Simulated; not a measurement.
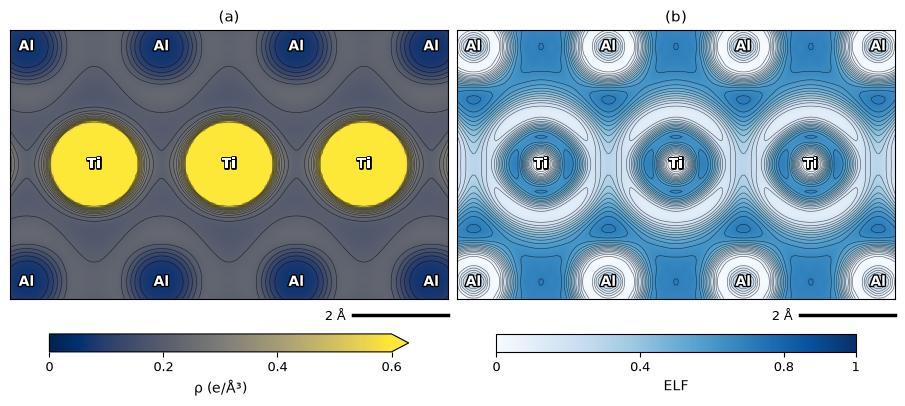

TiAl. (a) valence charge density (pseudo); (b) ELF on the (101̄) plane of the conventional cell.

Space group P4/mmm.

Level of theory: Kohn-Sham DFT of a periodic cell, PBE, built-in PAW.

**Read the bonding off the picture.**

The section cuts through Ti and Al sites. Ti–Ti (2.84 Å): ρ at the midpoint is about 0.22 e/Å³; the ELF is about 0.30 at the midpoint: no shared electron pair shows on this line. Al–Al (2.84 Å): the density is about 0.22 e/Å³ at the midpoint; the ELF peaks at about 0.70 between the atoms. Ti–Al (2.85 Å): ρ at the midpoint is about 0.2 e/Å³; the ELF is about 0.40 at the midpoint. Between the atoms the lowest density in this plane is 0.18 e/Å³. The features right at Ti lie inside the PAW spheres, where the map follows smoothed inner orbitals and isn't to be read closely.

**Metal or insulator at this level of theory?**

It is gapless in this calculation (a metal or semimetal).

The PBE band structure behind this (2 atoms in its input) took 1.1 s (wall time) on 2 threads of Arm Neoverse V1, with a peak memory of 0.29 GiB. The host was shared, and the program was a development build.
